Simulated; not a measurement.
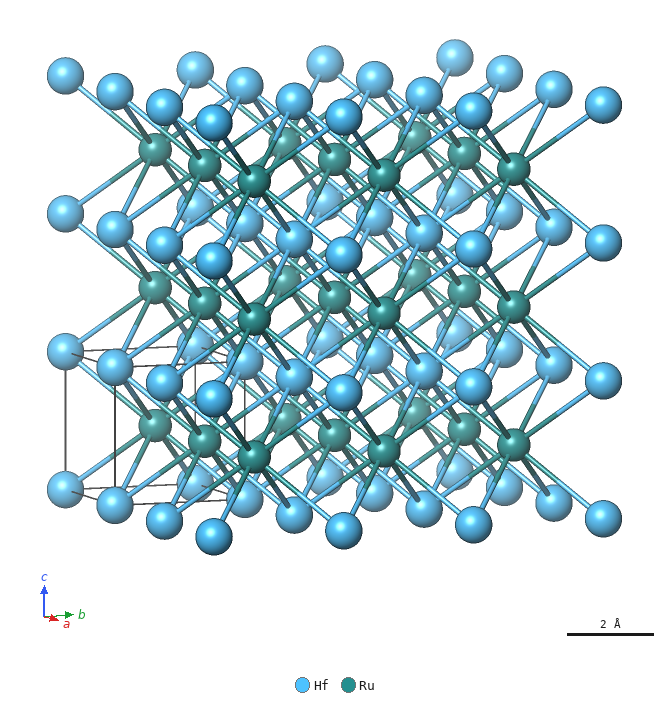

The structure (ball-and-stick view of the cell of the calculation, repeated 3 × 3 × 3, seen slightly off an axis). An atom can appear more than once, as a periodic image.

Single-point calculation, with input and output: HfRu

- system: HfRu (Pm-3m, 2 atoms in the cell)
- method: DFT, PBEsol, all-electron LAPW, scalar-relativistic, no spin polarisation

The structure derives from an entry of the Crystallography Open Database. Its volume is 1.04 times that of the source entry. It belongs to a series of runs on one base structure; here: functional pbesol, volume scaled by 1.04.

Input:
```yaml
crystal:
  lattice:
    - [3.2674390773, 0.0, 0.0]
    - [0.0, 3.2674390773, 0.0]
    - [0.0, 0.0, 3.2674390773]
  atoms:
    - { symbol: Hf, position: [0.0, 0.0, 0.0] }
    - { symbol: Ru, position: [0.5, 0.5, 0.5] }
kpoints:
  mp_grid: { grid: [11, 11, 11] }
scf:
  occupations: { method: fermi_dirac, width: 0.08 }
hamiltonian:
  xc: pbesol
  pseudopotentials: { kind: all_electron, lapw: { basis_error: 0.0005 } }
output:
  forces: true
  stress: true
  eigenvalues: true
```

Launched with:
```bash
dft run input.yaml --threads 1 --pin off --max-ram 2048MiB --backend cpu --events-out ev --progress --plain --runs-dir out
```

Output:
```
LAPW: plane waves up to 8.548 Å⁻¹, error target 5.0e-4 eV per atom; small_component_spin mean_spin; Ru in spheres of 1.375 Å, 26 of its electrons in bands, Dirac shells []; Hf in spheres of 1.455 Å, 42 of its electrons in bands, Dirac shells [] (how accurate: hamiltonian.pseudopotentials.lapw.basis_error, Limitations)
Engine: dft, x86_64-unknown-linux-gnu
Pseudopotentials: kind: all_electron
Pseudopotential: Hf, LAPW, valence charge 42, lapw/all_electron/scalar/gaussian/Hf, Koelling and Harmon's equation, gaussian nucleus
Pseudopotential: Ru, LAPW, valence charge 26, lapw/all_electron/scalar/gaussian/Ru, Koelling and Harmon's equation, gaussian nucleus
Functional definition: PBEsol
  exchange = pbesol_x
  correlation = pbesol_c
Crystal: 2 atoms, lattice volume = 34.884 Å³
Basis set: ecut = 278.3590794419708 eV, 365 PW (Γ), exchange–correlation at level 2
Bands: 41, of which v1, the nominal top of the filled ones, is band 34 counted from 1 (33 counted from 0)
Symmetry: 48 space group operations
Space group: Pm-3m (ITA 221), of the structure as read, at distance tolerance 3.3e-5 Å
k-points: 56 of 1331
Non-local potential: Hf, projectors of the file, none
Non-local potential: Ru, projectors of the file, none
Initial density: superposition of atomic densities (chi_scale 0.1, normalization cell, long waves kept (reshape's long-wave potential 0.00 eV rms))
Initial wavefunctions: plane waves of lowest kinetic energy (no species holds an atomic orbital)
Functional: x = pbesol(κ = 0.804, μ = 0.12345679012345678), c = pbesol(β = 0.046)
iter 1 solved again at ethr=1.05e-3 eV; its pass at ethr=1.00e-1 eV (dr2=7.14e-1 eV) is discarded
SCF iter   1: F=—  HF=-533362.286306 eV  |F-HF|=—  |Δ(HF+E_count)|=         —  Δρ=4.68e-2  dr2=7.15e-1  ethr=1.05e-3  ⟨swp⟩=2.1  Hψ=14085  notcnv=0
preconditioner: auto → Kerker (q_TF=auto, 3.049 Å⁻¹)  [metal: Δε(μ)=0.103 eV  Ē_g=16.112 eV  σ=0.080 eV  W_gap=0.31  n_scr=18 (ndim 8)  ℏωp=35.6 eV  f_vac=0.000  D(μ)=0.41/eV (n_scr^D=0)]
SCF iter   2: F=—  HF=-533362.686009 eV  |F-HF|=—  |Δ(HF+E_count)|=   4.00e-1  Δρ=6.84e-2  dr2=3.26e0  ethr=1.05e-3  ⟨swp⟩=2.1  Hψ=7063  notcnv=0  recentre
SCF iter   3: F=—  HF=-533361.515070 eV  |F-HF|=—  |Δ(HF+E_count)|=    1.17e0  Δρ=1.97e-2  dr2=9.93e-2  ethr=1.05e-3  ⟨swp⟩=2.0  Hψ=6497  notcnv=0
SCF iter   4: F=—  HF=-533361.436039 eV  |F-HF|=—  |Δ(HF+E_count)|=         —  Δρ=1.01e-2  dr2=7.48e-2  ethr=1.46e-4  ⟨swp⟩=2.0  Hψ=6873  notcnv=0
the basis was enlarged: its passes take 1.1 MiB over the memory plan, 1 of 1 planned eigensolver slots
SCF iter   5: F=—  HF=-533361.410767 eV  |F-HF|=—  |Δ(HF+E_count)|=   2.53e-2  Δρ=4.90e-3  dr2=1.30e-2  ethr=1.10e-4  ⟨swp⟩=2.0  Hψ=6408  notcnv=0
SCF iter   6: F=—  HF=-533361.415200 eV  |F-HF|=—  |Δ(HF+E_count)|=   4.43e-3  Δρ=3.40e-3  dr2=3.62e-3  ethr=1.91e-5  ⟨swp⟩=2.0  Hψ=6858  notcnv=0
SCF iter   7: F=—  HF=-533361.411212 eV  |F-HF|=—  |Δ(HF+E_count)|=   3.99e-3  Δρ=1.28e-3  dr2=1.22e-3  ethr=5.33e-6  ⟨swp⟩=2.0  Hψ=6854  notcnv=0
iter 8 solved again at ethr=3.10e-8 eV; its pass at ethr=1.80e-6 eV (dr2=2.11e-5 eV) is discarded
SCF iter   8: F=—  HF=-533361.410944 eV  |F-HF|=—  |Δ(HF+E_count)|=   2.68e-4  Δρ=3.24e-4  dr2=2.11e-5  ethr=3.10e-8  ⟨swp⟩=2.0  Hψ=11586  notcnv=0
SCF iter   9: F=—  HF=-533361.410938 eV  |F-HF|=—  |Δ(HF+E_count)|=   5.75e-6  Δρ=1.23e-4  dr2=7.51e-6  ethr=3.10e-8  ⟨swp⟩=2.0  Hψ=6857  notcnv=0
SCF iter  10: F=—  HF=-533361.410939 eV  |F-HF|=—  |Δ(HF+E_count)|=   2.82e-7  Δρ=7.38e-5  dr2=3.60e-6  ethr=1.10e-8  ⟨swp⟩=2.0  Hψ=6857  notcnv=0
SCF iter  11: F=-533361.410938 eV  HF=-533361.410938 eV  |F-HF|=8.34e-8  |Δ(HF+E_count)|=   8.08e-7  Δρ=1.16e-5  dr2=7.77e-8  ethr=5.30e-9  ⟨swp⟩=2.0  Hψ=6857  notcnv=0
SCF 1 converged in 11 iterations: F = -533361.410938 eV  dr2 = 7.77e-8
```

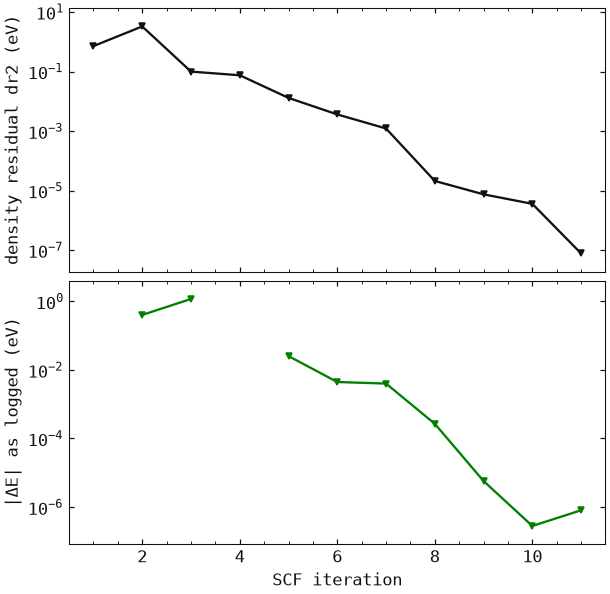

Convergence of the self-consistent field: density residual dr2 and size of the energy change against the SCF iteration. The residual comes down, with one marked jump up, by a factor of about 5, at step 2.

```
SCF converged after 11 iterations
Free energy (F): -533361.410938 eV
Harris-Foulkes:  -533361.410938 eV  (|F-HF|=8.34e-8)
Internal energy: -533361.401700 eV  (E = F + TS)
E sigma→0 (E₀):  -533361.406319 eV
Entropy (-TS):   -0.009238 eV (-4.619 meV/atom)
Fermi energy:    22.825459 eV
--- Per-component energies (eV) ---
  E_band       = -6298.561318
  E_kinetic    = 584434.308497
  E_xc         = -11869.230370
  E_electrostatic = -1105926.479826  (all electrons and nuclei)
  E_smearing   = -0.009238  (= −TS)
  E_closure    = 0.000000  (closes the sum)
  E_atoms      = -533341.884016  (free atoms, spherical and without spin; not in F)
  Σ components = -533361.410938   (vs F -533361.410938, Δ=0.00e0)
  Basis errors (estimates in eV, not in F): energy 1.2e-4 per atom: plane waves 1.0e-4 (5.4e-5 summed), levels above the bands 1.5e-47, relativity 1.7e-8, radial functions 1.6e-5, core shells 4.6e-7; eigenvalues (radial functions only) 1.3e-6; not estimated: angular momenta, meshes, grids; target (lapw.basis_error) 5.0e-4; muffin-tin radii Ru 1.375 Å, Hf 1.455 Å
--- Forces (eV/Å), atoms counted from 1 ---
  atom   1  Hf    -0.00000000     0.00000000    -0.00000000
  atom   2  Ru    -0.00000000     0.00000000    -0.00000000
  max |Σ_I F_I| component: 1.45e-29 eV/Å
--- Stress (GPa, compression-positive) ---
      -10.234261       0.000000       0.000000
        0.000000     -10.234261       0.000000
        0.000000       0.000000     -10.234261
  P = ⅓ Tr σ = -10.2343 GPa (-102.343 kbar)
--- Band table (eV; the first three rows and the last of 56) ---
  k-point 0: bands = ["-350.2577", "-350.2577", "-350.2577", "-246.5669", "-246.5669", "-246.5102", "-246.5102", "-246.5102", "-178.3510", "-178.3510", "-178.3386", "-178.3386", "-178.3386", "-49.6024", "-39.0983", "-19.6068", "-19.6068", "-19.6068", "-7.6243", "-7.6243", "-7.6243", "10.9530", "10.9530", "10.9530", "10.9623", "10.9623", "10.9623", "10.9759", "15.1261", "18.1633", "18.1633", "21.3287", "21.3287", "21.3287", "24.9133", "24.9133", "28.3529", "28.3529", "28.3529", "31.0472", "31.0472"]
  k-point 1: bands = ["-350.2577", "-350.2577", "-350.2577", "-246.5669", "-246.5669", "-246.5102", "-246.5102", "-246.5102", "-178.3510", "-178.3510", "-178.3386", "-178.3386", "-178.3386", "-49.6020", "-39.0973", "-19.6124", "-19.6060", "-19.6060", "-7.6533", "-7.6235", "-7.6235", "10.9513", "10.9538", "10.9538", "10.9591", "10.9628", "10.9628", "10.9747", "15.3007", "18.2469", "18.2876", "21.3091", "21.3091", "21.3764", "24.7212", "24.9745", "27.6569", "27.6569", "28.2433", "30.5130", "31.9166"]
  k-point 2: bands = ["-350.2577", "-350.2577", "-350.2577", "-246.5669", "-246.5669", "-246.5102", "-246.5102", "-246.5102", "-178.3510", "-178.3510", "-178.3386", "-178.3386", "-178.3386", "-49.6010", "-39.0948", "-19.6273", "-19.6038", "-19.6038", "-7.7305", "-7.6214", "-7.6214", "10.9467", "10.9510", "10.9548", "10.9548", "10.9655", "10.9655", "10.9717", "15.8039", "18.4917", "18.6205", "21.2632", "21.2632", "21.5103", "24.1980", "25.0909", "26.5235", "26.5235", "27.9476", "29.4122", "33.5661"]
  k-point 55: bands = ["-350.2577", "-350.2577", "-350.2577", "-246.5669", "-246.5669", "-246.5102", "-246.5102", "-246.5102", "-178.3510", "-178.3510", "-178.3386", "-178.3386", "-178.3386", "-49.5888", "-39.0592", "-19.6651", "-19.6646", "-19.6646", "-7.9018", "-7.9018", "-7.8998", "10.9468", "10.9468", "10.9468", "10.9533", "10.9768", "10.9768", "10.9771", "19.8248", "19.9848", "19.9848", "21.0975", "21.0975", "21.1214", "23.0692", "23.0692", "28.6729", "28.6729", "29.7902", "30.8936", "32.5588"]
```

Key numbers:

| quantity | value |
| --- | --- |
| outcome | converged |
| space group (tolerance 0.01 Å) | Pm-3m (221) |
| electrons in bands (core shells apart) | 68 |
| free energy | −533361.4109 eV |
| Fermi energy | 22.825 eV |
| pressure | −10.23 GPa |
| largest force (length of the vector) | under 0.001 eV/Å |
| hardware | 1 thread of AMD EPYC (Zen 5), 32 GiB of memory available, shared host |
| wall time | 9.8 s |
| peak memory | 0.51 GiB |

Notes:

Spin–orbit coupling is left out, which matters for Hf. The cell is under a tension of 10.2 GPa at this level, so it is not at its equilibrium volume.
